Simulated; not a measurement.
## Single-point calculation, with input and output: EuCd$_{2}$Sb$_{2}$

The run: single-point calculation of EuCd$_{2}$Sb$_{2}$ (P-3m1, 5 atoms in the cell). Method and program: DFT PBE+U, scalar-relativistic, plane waves, PAW, Ueff = 6 eV on Eu f, spin-polarised.

The structure derives from a Materials Project entry. It belongs to a series of runs on one base structure; here: from atoms, wider search. Figures and captions count atoms from 1; the log counts them from 0 in places.

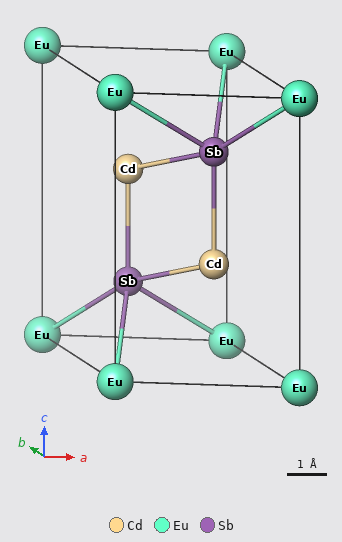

*The structure as given in the input (ball-and-stick view of the cell of the calculation, seen slightly off an axis). An atom can appear more than once, as a periodic image.*

Near neighbours in the periodic cell (some may lie outside the picture): Cd has 4 Sb at 2.92 to 3.01 Å; Eu has 6 Sb at 3.36 Å; Sb has 4 Cd at 2.92 to 3.01 Å and 3 Eu at 3.36 Å.

### Input file
```yaml
crystal:
  lattice:
    - [4.7859919805, 0.0, 0.0]
    - [-2.3929959903, 4.1447906374, 0.0]
    - [0.0, 0.0, 7.7513465468]
  atoms:
    - { symbol: Cd, position: [0.6666666667, 0.3333333333, 0.3658609722] }
    - { symbol: Cd, position: [0.3333333333, 0.6666666667, 0.6341390278] }
    - { symbol: Eu, position: [0.0, 0.0, 0.0], spin: 7.65 }
    - { symbol: Sb, position: [0.6666666667, 0.3333333333, 0.7544197103] }
    - { symbol: Sb, position: [0.3333333333, 0.6666666667, 0.2455802897] }
basis:
  ecutwfc: 420
  ecutrho_ratio: 4
kpoints:
  mp_grid: { grid: [4, 4, 2] }
hamiltonian:
  xc: pbe
  hubbard: { sites: [{ species: Eu, l: f, u_eff: 6.0 }] }
scf:
  occupations: { method: gaussian, width: 0.05 }
  lower_state_search: standard
output:
  forces: true
  stress: true
  eigenvalues: true
  populations: true
  hubbard: { sites: [{ species: Eu, l: f }] }
magnetization:
  spin_polarized: true
```

Machine: 4 threads of Arm Neoverse V2, 24 GiB of memory available, shared host.

Command:
```bash
dft run input.yaml --threads 4 --pin off --max-ram 7168MiB --backend cpu --events-out ev --progress --plain --runs-dir out
```

### Output
```
Cd: projections on atomic orbitals take those of the free atom [Ar 3d10] 4s2 4p6 4d10 5s2, of charge +0.00 (hamiltonian.pseudopotentials.projection_atoms); the dataset's partial waves leave at most 1.3e-5 of an orbital's norm unspanned inside its sphere
Eu: projections on atomic orbitals take those of the free atom [Kr 4d10] 4f7 5s2 5p6 5d0 6s2, of charge +0.00 (hamiltonian.pseudopotentials.projection_atoms); the dataset's partial waves leave at most 1.0e-3 of an orbital's norm unspanned inside its sphere
Sb: projections on atomic orbitals take those of the free atom [Kr] 4d10 5s2 5p3, of charge +0.00 (hamiltonian.pseudopotentials.projection_atoms); the dataset's partial waves leave at most 3.6e-6 of an orbital's norm unspanned inside its sphere
Engine: dft, aarch64-unknown-linux-gnu
Pseudopotentials: kind: paw
Pseudopotential: Cd, paw, valence charge 20, recommended cutoff 420 eV (normal), Cd.paw
Pseudopotential: Eu, paw, valence charge 17, recommended cutoff 420 eV (normal), Eu.paw
Pseudopotential: Sb, paw, valence charge 15, recommended cutoff 420 eV (normal), Sb.paw
Functional definition: PBE
  parameter kappa = 0.804
  parameter beta = 0.06672455060314922
  exchange = pbe_x(kappa = kappa, mu = beta*pi^2/3)
  correlation = pbe_c(beta = beta)
Crystal: 5 atoms, lattice volume = 153.763 Å³
Basis set: ecut = 420 eV, 2971 PW (Γ), exchange–correlation on 64×64×108 points (8 copies of the dense FFT grid, shifted against one another)
Bands: 57, of which v1, the nominal top of the filled ones, is band 44 counted from 1 (43 counted from 0)
Symmetry: 12 space group operations
Space group: P-3m1 (ITA 164), of the structure as read, at distance tolerance 5.4e-5 Å
Magnetic group: BNS 164.85 (UNI 1315), of the structure as read, at distance tolerance 5.4e-5 Å
k-points: 8 of 32
Non-local potential: Cd, projectors of the file, l = 0: 3, l = 1: 2, l = 2: 2, l = 3: 1
Non-local potential: Eu, projectors of the file, l = 0: 3, l = 1: 2, l = 2: 2, l = 3: 3
Non-local potential: Sb, projectors of the file, l = 0: 2, l = 1: 2, l = 2: 2, l = 3: 2
PAW form: soft (Blöchl's): semilocal exchange-correlation on the pseudo side does not see the compensation charge
PAW one-centre angular grid: Cd, 590 points (default); XC on 64 Gauss nodes
PAW one-centre angular grid: Eu, 590 points (default); XC on 64 Gauss nodes
PAW one-centre angular grid: Sb, 590 points (default); XC on 64 Gauss nodes
Initial density: superposition of atomic densities (chi_scale 0.1, normalization cell, long waves kept (reshape's long-wave potential 0.11 eV rms))
Initial wavefunctions: pseudopotential atomic-orbital guess
Functional: x = pbe(κ = 0.804, μ = 0.2195149727645171), c = pbe(β = 0.06672455060314922)
SCF iter   1: F=—  HF=-38244.437083 eV  |F-HF|=—  |Δ(HF+E_count)|=         —  Δρ=1.43e-2 (↑1.18e-2 ↓1.43e-2)  dr2=7.89e-1  dr2_m=8.15e-2  M=6.515 μB ∫|m|=6.566 μB  β_m=0.30  ethr=3.10e-3  ⟨swp⟩=6.8  Hψ=3403  notcnv=0  defer=2
preconditioner: auto → Kerker (q_TF=auto, 2.481 Å⁻¹)  [metal: Δε(μ)=0.028 eV  Ē_g=10.839 eV  σ=0.050 eV  W_gap=0.31  n_scr=36 (ndim 8)  ℏωp=20.3 eV  f_vac=0.037  D(μ)=3.29/eV (n_scr^D=22)]
spin=Collinear: Kerker preconditioning applied to the charge; magnetization (m = ρ↑ − ρ↓) channel mixes plain (no charge-response kernel on spin).
SCF iter   2: F=—  HF=-38244.482556 eV  |F-HF|=—  |Δ(HF+E_count)|=   4.55e-2  Δρ=1.06e-2 (↑8.41e-3 ↓1.06e-2)  dr2=4.79e-1  dr2_m=4.35e-2  M=6.552 μB ∫|m|=6.617 μB  β_m=0.65  ethr=9.07e-4  ⟨swp⟩=2.1  Hψ=1191  notcnv=0
SCF iter   3: F=—  HF=-38244.505388 eV  |F-HF|=—  |Δ(HF+E_count)|=   2.28e-2  Δρ=2.22e-3 (↑2.22e-3 ↓2.00e-3)  dr2=4.46e-2  dr2_m=8.23e-4  M=6.623 μB ∫|m|=6.753 μB  β_m=0.68  ethr=5.51e-4  ⟨swp⟩=3.1  Hψ=1852  notcnv=0  defer=1
SCF iter   4: F=—  HF=-38244.719715 eV  |F-HF|=—  |Δ(HF+E_count)|=   2.14e-1  Δρ=6.35e-3 (↑6.35e-3 ↓8.75e-4)  dr2=5.60e-2  dr2_m=1.33e-2  M=6.632 μB ∫|m|=6.817 μB  β_m=0.68  ethr=5.12e-5  ⟨swp⟩=3.0  Hψ=1907  notcnv=0
SCF iter   5: F=—  HF=-38244.758447 eV  |F-HF|=—  |Δ(HF+E_count)|=   3.87e-2  Δρ=4.90e-3 (↑4.90e-3 ↓6.10e-4)  dr2=3.56e-2  dr2_m=7.91e-3  M=6.631 μB ∫|m|=6.819 μB  β_m=0.84  ethr=5.12e-5  ⟨swp⟩=2.4  Hψ=1461  notcnv=0
SCF iter   6: F=—  HF=-38245.019422 eV  |F-HF|=—  |Δ(HF+E_count)|=   2.61e-1  Δρ=3.17e-3 (↑3.17e-3 ↓5.24e-4)  dr2=1.83e-2  dr2_m=3.44e-3  M=6.632 μB ∫|m|=6.827 μB  β_m=0.85  ethr=4.09e-5  ⟨swp⟩=3.2  Hψ=1898  notcnv=0
SCF iter   7: F=—  HF=-38245.068188 eV  |F-HF|=—  |Δ(HF+E_count)|=   4.88e-2  Δρ=1.90e-3 (↑1.90e-3 ↓2.70e-4)  dr2=7.46e-3  dr2_m=1.24e-3  M=6.632 μB ∫|m|=6.827 μB  β_m=0.92  ethr=2.11e-5  ⟨swp⟩=2.6  Hψ=1766  notcnv=0
SCF iter   8: F=—  HF=-38245.146361 eV  |F-HF|=—  |Δ(HF+E_count)|=   7.82e-2  Δρ=1.18e-3 (↑1.18e-3 ↓1.45e-4)  dr2=2.51e-3  dr2_m=4.93e-4  M=6.630 μB ∫|m|=6.828 μB  β_m=0.96  ethr=8.57e-6  ⟨swp⟩=2.6  Hψ=1808  notcnv=0
SCF iter   9: F=—  HF=-38245.282402 eV  |F-HF|=—  |Δ(HF+E_count)|=   1.36e-1  Δρ=3.44e-4 (↑3.44e-4 ↓8.14e-5)  dr2=5.53e-4  dr2_m=3.88e-5  M=6.630 μB ∫|m|=6.838 μB  β_m=0.98  ethr=2.89e-6  ⟨swp⟩=3.3  Hψ=2009  notcnv=0
SCF iter  10: F=—  HF=-38245.297593 eV  |F-HF|=—  |Δ(HF+E_count)|=   1.52e-2  Δρ=2.58e-4 (↑2.58e-4 ↓4.78e-5)  dr2=1.66e-4  dr2_m=2.22e-5  M=6.630 μB ∫|m|=6.839 μB  β_m=0.99  ethr=6.35e-7  ⟨swp⟩=2.3  Hψ=1761  notcnv=0
SCF iter  11: F=—  HF=-38245.898778 eV  |F-HF|=—  |Δ(HF+E_count)|=         —  Δρ=3.14e-2 (↑3.14e-2 ↓1.38e-3)  dr2=1.74e0  dr2_m=3.52e-1  M=6.981 μB ∫|m|=7.269 μB  β_m=0.99  ethr=1.91e-7  ⟨swp⟩=2.9  Hψ=1802  notcnv=0
Mixer restart at iter 11: flushing history
SCF iter  12: F=—  HF=-38247.232058 eV  |F-HF|=—  |Δ(HF+E_count)|=    1.33e0  Δρ=1.44e-2 (↑1.44e-2 ↓3.39e-3)  dr2=2.40e-1  dr2_m=7.71e-2  M=6.939 μB ∫|m|=7.263 μB  β_m=0.80  ethr=1.91e-7  ⟨swp⟩=9.8  Hψ=5004  notcnv=2  defer=2
SCF iter  13: F=—  HF=-38246.700924 eV  |F-HF|=—  |Δ(HF+E_count)|=   5.31e-1  Δρ=8.19e-3 (↑8.19e-3 ↓1.81e-3)  dr2=2.32e-1  dr2_m=1.72e-2  M=6.943 μB ∫|m|=7.273 μB  β_m=0.79  ethr=1.91e-7  ⟨swp⟩=7.6  Hψ=4231  notcnv=0  defer=3
SCF iter  14: F=—  HF=-38246.654935 eV  |F-HF|=—  |Δ(HF+E_count)|=   4.60e-2  Δρ=1.03e-3 (↑9.72e-4 ↓1.03e-3)  dr2=1.93e-2  dr2_m=4.15e-5  M=6.940 μB ∫|m|=7.248 μB  β_m=0.89  ethr=1.91e-7  ⟨swp⟩=7.0  Hψ=4161  notcnv=0  defer=3
SCF iter  15: F=—  HF=-38246.656776 eV  |F-HF|=—  |Δ(HF+E_count)|=   1.84e-3  Δρ=9.77e-4 (↑9.77e-4 ↓3.65e-4)  dr2=3.58e-3  dr2_m=2.82e-4  M=6.939 μB ∫|m|=7.239 μB  β_m=0.88  ethr=1.91e-7  ⟨swp⟩=3.9  Hψ=2577  notcnv=0  defer=2
SCF iter  16: F=—  HF=-38246.656129 eV  |F-HF|=—  |Δ(HF+E_count)|=   6.47e-4  Δρ=1.44e-4 (↑1.44e-4 ↓1.41e-4)  dr2=2.78e-4  dr2_m=1.08e-6  M=6.938 μB ∫|m|=7.234 μB  β_m=0.94  ethr=1.91e-7  ⟨swp⟩=3.8  Hψ=2116  notcnv=0  defer=2
SCF iter  17: F=—  HF=-38246.656211 eV  |F-HF|=—  |Δ(HF+E_count)|=   8.19e-5  Δρ=9.99e-5 (↑9.99e-5 ↓7.24e-5)  dr2=9.23e-5  dr2_m=1.88e-6  M=6.938 μB ∫|m|=7.234 μB  β_m=0.97  ethr=1.91e-7  ⟨swp⟩=2.8  Hψ=1772  notcnv=0
Initial density: handed on by an earlier stage of this run
iter 1 solved again at ethr=1.07e-7 eV; its pass at ethr=1.15e-6 eV (dr2=9.31e-5 eV) is discarded
SCF iter   1: F=—  HF=-38246.656212 eV  |F-HF|=—  |Δ(HF+E_count)|=         —  Δρ=1.11e-4 (↑1.11e-4 ↓7.24e-5)  dr2=9.52e-5  dr2_m=2.77e-6  M=6.938 μB ∫|m|=7.233 μB  ethr=1.07e-7  ⟨swp⟩=2.7  Hψ=6913  notcnv=0
iteration 1: the SCF starts in the orbital order of the open f shells that the search before it chose, by its bands or by converging an SCF in each of two, with that order's moments; no other order was found more than 0.2 meV higher (one found slightly lower counts as degenerate)
preconditioner: auto → Resta (q_TF=auto, 2.481 Å⁻¹)  ε∞=4.1  [insulator: Δε(μ)=0.178 eV  Ē_g=12.000 eV  σ=0.050 eV  W_gap=0.99  n_scr=36 (ndim 8)  ℏωp=21.0 eV  f_vac=0.052  D(μ)=0.07/eV (n_scr^D=0)  ε∞_Penn≈4.1]
spin=Collinear: Resta preconditioning applied to the charge; magnetization (m = ρ↑ − ρ↓) channel mixes plain (no charge-response kernel on spin).
SCF iter   2: F=—  HF=-38246.656321 eV  |F-HF|=—  |Δ(HF+E_count)|=   1.09e-4  Δρ=1.51e-4 (↑1.51e-4 ↓8.94e-5)  dr2=1.34e-4  dr2_m=3.86e-6  M=6.938 μB ∫|m|=7.234 μB  β_m=0.30  ethr=1.07e-7  ⟨swp⟩=2.5  Hψ=1725  notcnv=0
SCF iter   3: F=—  HF=-38246.656289 eV  |F-HF|=—  |Δ(HF+E_count)|=   3.20e-5  Δρ=5.44e-5 (↑5.44e-5 ↓4.58e-5)  dr2=4.00e-5  dr2_m=1.40e-7  M=6.938 μB ∫|m|=7.234 μB  β_m=0.39  ethr=1.07e-7  ⟨swp⟩=2.1  Hψ=1314  notcnv=0
SCF iter   4: F=—  HF=-38246.656280 eV  |F-HF|=—  |Δ(HF+E_count)|=   8.93e-6  Δρ=1.32e-5 (↑1.24e-5 ↓1.32e-5)  dr2=2.94e-6  dr2_m=7.78e-9  M=6.938 μB ∫|m|=7.234 μB  β_m=0.47  ethr=4.59e-8  ⟨swp⟩=2.5  Hψ=1297  notcnv=0
SCF iter   5: F=—  HF=-38246.656280 eV  |F-HF|=—  |Δ(HF+E_count)|=   3.03e-7  Δρ=6.19e-6 (↑6.19e-6 ↓5.54e-6)  dr2=2.70e-7  dr2_m=6.00e-9  M=6.938 μB ∫|m|=7.234 μB  β_m=0.68  ethr=3.38e-9  ⟨swp⟩=2.1  Hψ=1325  notcnv=0
SCF iter   6: F=-38246.656280 eV  HF=-38246.656280 eV  |F-HF|=2.00e-8  |Δ(HF+E_count)|=   1.45e-7  Δρ=1.35e-6 (↑1.34e-6 ↓1.35e-6)  dr2=1.21e-8  dr2_m=4.20e-11  M=6.938 μB ∫|m|=7.234 μB  ethr=1.15e-10  ⟨swp⟩=8.1  Hψ=4194  notcnv=0
SCF 1 converged in 6 iterations: F = -38246.656280 eV  dr2 = 1.21e-8
  greatest PAW one-centre occupation: 1.000 electrons in one spin orbital (limit 2), on the Cd atom at site 1 (counted from 0), in its partial waves of l = 0
SCF converged after 23 iterations (17 of them in the search for the orbital order of the open f shells)
Magnetization: 6.9383 μB (46.9692 up, 40.0308 down)
Absolute magnetization: 7.2350 μB (∫|ρ↑−ρ↓|, with the PAW one-centre terms)
Spin contamination: 0.0701 ħ² per cell (⟨S²⟩ above its minimum at these occupations)
Per-site moments (μB) at R_I (Å): [(-0.008139640047277076, 1.2029515999329015), (-0.008139640047277347, 1.2029515999329015), (6.946693361839684, 1.384111076206532), (-0.03910804272289955, 1.2029515999329015), (-0.03910804272289982, 1.2029515999329015)]
Free energy (F): -38246.656280 eV
Harris-Foulkes:  -38246.656280 eV  (|F-HF|=2.00e-8)
Internal energy: -38246.656196 eV  (E = F + TS)
E sigma→0 (E₀):  -38246.656238 eV
Entropy (-TS):   -0.000084 eV (-0.017 meV/atom)
Fermi energy:    10.108560 eV
--- Per-component energies (eV) ---
  E_band       = -1323.015596
  E_kinetic    = 1773.324342
  E_local      = -12849.973721  (includes V_loc(G=0)·N_el)
  E_nonlocal   = 1273.055333
  E_hartree    = 5819.799715
  E_xc         = -806.681454
  E_vxc        = -837.641900  (∫ρ·V_xc dr)
  E_hubbard    = 0.078287  (on-site DFT+U / exact-exchange correction)
  E_vhub       = -20.822477  (the Hubbard potential's part of the band-sum identity)
  E_paw        = -23711.060311  (= ΣΔE_a)
  E_vpaw       = -2300.554605  (= ΣTr[D̂ρ^β])
  E_aug_tail   = 0.000024  (compensation charges beyond the density's cutoff)
  E_ewald      = -9745.198410
  E_smearing   = -0.000084  (= −TS)
  E_closure    = 0.000000  (closes the sum)
  Σ components = -38246.656280   (vs F -38246.656280, Δ=0.00e0)
--- Forces (eV/Å), atoms counted from 1 ---
  atom   1  Cd     0.00000000     0.00000000     0.00322407
  atom   2  Cd    -0.00000000    -0.00000000    -0.00322407
  atom   3  Eu     0.00000000    -0.00000000     0.00000000
  atom   4  Sb     0.00000000     0.00000000     0.04073887
  atom   5  Sb    -0.00000000    -0.00000000    -0.04073887
  max |Σ_I F_I| component: 1.85e-17 eV/Å
--- Stress (GPa, compression-positive) ---
        0.377667       0.000000      -0.000000
        0.000000       0.377667      -0.000000
       -0.000000      -0.000000      -0.231705
  P = ⅓ Tr σ = 0.1745 GPa (1.745 kbar)
--- Band table (eV; the first three rows and the last of 16) ---
  k-point 0 ↑: bands = ["-92.8150", "-92.8148", "-53.8732", "-53.8732", "-53.8714", "-53.8714", "-53.8710", "-53.8689", "-30.8226", "-18.4298", "-18.4298", "-18.4293", "-18.4293", "-18.4161", "-18.4161", "-18.4114", "-18.4114", "-18.4107", "-18.4107", "-9.7396", "-9.6574", "-9.6574", "-0.1005", "0.2518", "1.0837", "1.0837", "1.0990", "1.0990", "1.2865", "1.2865", "1.3614", "1.4725", "1.4725", "1.8900", "5.4271", "7.5137", "7.5591", "7.5591", "7.6165", "7.6354", "7.6354", "7.6876", "8.6192", "8.6192", "9.9008", "10.1961", "10.1961", "10.3514", "10.4937", "11.6723", "11.8763", "11.8763", "12.8440", "12.8440", "13.7282", "13.7282", "14.8449"]
  k-point 1 ↑: bands = ["-92.8151", "-92.8148", "-53.8733", "-53.8733", "-53.8714", "-53.8714", "-53.8711", "-53.8689", "-30.8226", "-18.4300", "-18.4300", "-18.4290", "-18.4290", "-18.4162", "-18.4160", "-18.4113", "-18.4113", "-18.4108", "-18.4108", "-9.7399", "-9.6575", "-9.6575", "0.0652", "0.2140", "1.0807", "1.0807", "1.1012", "1.1012", "1.2891", "1.2891", "1.3711", "1.4701", "1.4701", "1.5231", "6.3413", "7.5385", "7.5385", "7.5937", "7.6361", "7.6361", "7.6877", "7.8229", "7.9657", "8.9789", "8.9789", "9.5349", "9.5349", "9.9745", "11.3835", "11.9047", "11.9047", "13.0986", "13.7155", "13.7155", "13.9247", "13.9247", "14.2110"]
  k-point 2 ↑: bands = ["-92.8150", "-92.8149", "-53.8733", "-53.8732", "-53.8721", "-53.8713", "-53.8703", "-53.8690", "-30.8220", "-18.4298", "-18.4296", "-18.4294", "-18.4288", "-18.4158", "-18.4158", "-18.4115", "-18.4113", "-18.4108", "-18.4104", "-9.7315", "-9.6879", "-9.6639", "0.1085", "0.2632", "1.1151", "1.1327", "1.1447", "1.2283", "1.2783", "1.3229", "1.3664", "1.4052", "1.4661", "2.0920", "5.9034", "6.5962", "7.3096", "7.5539", "7.5780", "7.6145", "7.6314", "7.6433", "7.6628", "7.9549", "8.4335", "9.1983", "9.2214", "10.8807", "11.5589", "12.3597", "12.7015", "12.9475", "13.2875", "13.7525", "13.9633", "15.1532", "15.3470"]
  k-point 7 ↓: bands = ["-92.8176", "-92.8175", "-53.8765", "-53.8760", "-53.8754", "-53.8743", "-53.8716", "-53.8710", "-27.6741", "-18.4386", "-18.4382", "-18.4382", "-18.4375", "-18.4238", "-18.4238", "-18.4200", "-18.4198", "-18.4198", "-18.4195", "-7.3871", "-7.3833", "-7.3445", "0.2633", "0.2660", "1.1320", "1.1892", "1.2026", "1.2288", "1.2803", "1.2978", "1.3269", "1.4358", "1.8890", "2.1843", "5.6188", "5.6733", "7.4035", "7.9177", "8.3092", "8.8007", "11.4835", "11.7155", "12.9272", "13.3663", "13.4874", "13.7175", "14.3215", "14.9514", "15.4275", "15.9343", "16.2966", "16.8897", "17.8072", "17.8756", "18.1605", "18.1880", "18.3057"]
Occupation matrices written to [file]
--- Löwdin populations: 5 sites ---
  site symbol       q [e]    m [muB]
     0     Cd     18.8896    -0.0032
     1     Cd     18.8896    -0.0032
     2     Eu     16.9701     7.1056
     3     Sb     15.9011    -0.0794
     4     Sb     15.9011    -0.0794
  spilling = 0.005157 (of n_electrons = 87.000000)
--- Occupation matrices: 1 shell (run DFT+U table (all-electron-ortho-atomic); ε = 8.66e-5) ---
  Eu2 f_4F: site group D3d (-3m)
  Eu2 f_4F up     Tr n = 6.9834  λ = 0.996 0.996 0.997 0.999 0.999 0.999 0.999  [2× z(x2-y2) 0.38 Eu(1.00) | y(3x2-y2) 0.72 A2u(1.00) | 2× xz2 0.38 Eu(1.00) | x(x2-3y2) 1.00 A1u(1.00) | z3 0.72 A2u(1.00)]
  Eu2 f_4F dn     Tr n = 0.0096  λ = 0.000 0.001 0.001 0.001 0.002 0.002 0.002  [z3 0.61 A2u(1.00) | x(x2-3y2) 1.00 A1u(1.00) | 2× xz2 0.49 Eu(1.00) | y(3x2-y2) 0.61 A2u(1.00) | 2× z(x2-y2) 0.49 Eu(1.00)]
  Tr n, λ and their labels are of the run-group-symmetrised matrices; stabiliser: 12 of 24 elements of G0×{1,Θ} (closed), max defect 5.4e-15 at τ = 1.8e-5
```

### File populations.tsv
```
# site	symbol	l	j	q_up	q_dn
# orbitals = lowdin
# n_electrons = 87.000000
# spilling = 0.005157
# projection_atom_Cd: [Ar 3d10] 4s2 4p6 4d10 5s2
# projection_atom_Eu: [Kr 4d10] 4f7 5s2 5p6 5d0 6s2
# projection_atom_Sb: [Kr] 4d10 5s2 5p3
0	Cd	0_4S	-	0.996954	0.996919
0	Cd	0_5S	-	0.460995	0.462871
0	Cd	1_4P	-	2.998998	2.999035
0	Cd	2_4D	-	4.986243	4.987539
1	Cd	0_4S	-	0.996954	0.996919
1	Cd	0_5S	-	0.460995	0.462871
1	Cd	1_4P	-	2.998998	2.999035
1	Cd	2_4D	-	4.986243	4.987539
2	Eu	0_5S	-	0.988765	0.991520
2	Eu	0_6S	-	0.230334	0.209025
2	Eu	1_5P	-	2.995090	2.990972
2	Eu	2_5D	-	0.838395	0.728234
2	Eu	3_4F	-	6.985245	0.012498
3	Sb	0_5S	-	0.839559	0.843004
3	Sb	1_5P	-	2.073180	2.149292
3	Sb	2_4D	-	4.998073	4.997953
4	Sb	0_5S	-	0.839559	0.843004
4	Sb	1_5P	-	2.073180	2.149292
4	Sb	2_4D	-	4.998073	4.997953
```

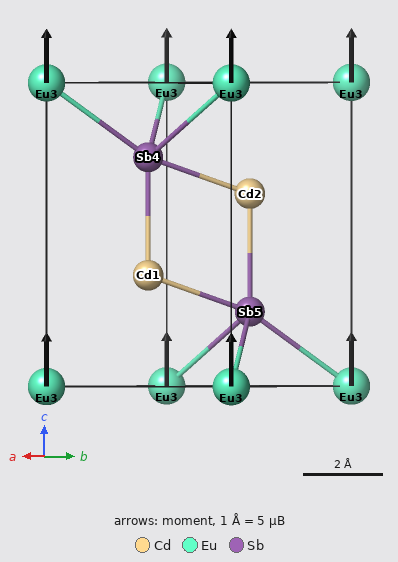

*Magnetic moments of the sites as black arrows (ball-and-stick view of the cell of the calculation, seen at an oblique angle; atoms are numbered from 1 in the order of the input); small moments hardly show. The run is collinear, so the axis drawn is arbitrary.*

Site moments: Eu3 (6.95 μB). They are counted near the atoms and needn't add up to the moment of the cell.

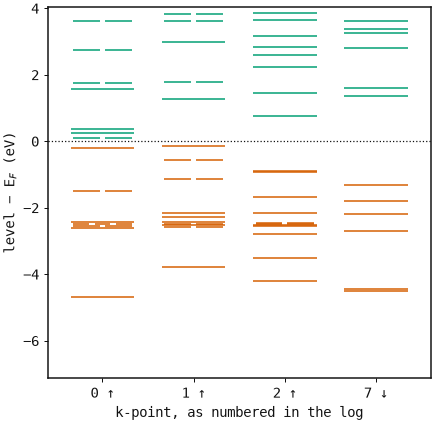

*Kohn–Sham levels near the Fermi level (dotted) at the few k-points that the log prints; levels within 0.02 eV of each other stand side by side.*

The system is metallic on the full mesh.

### Key numbers

```csv
quantity,value
outcome,converged
space group (tolerance 0.01 Å),P-3m1 (164)
electrons treated,87
free energy,−38246.6563 eV
Fermi energy,10.109 eV
gap on the k-point mesh,none (metallic)
net moment of the cell,6.94 μB
integrated absolute moment,7.23 μB
pressure,0.17 GPa
largest force (length of the vector),0.041 eV/Å
wall time,27 s (CPU time 97 s)
peak memory,0.63 GiB
```

DFT+U on an f shell has many self-consistent states, and spin–orbit coupling is left out here.
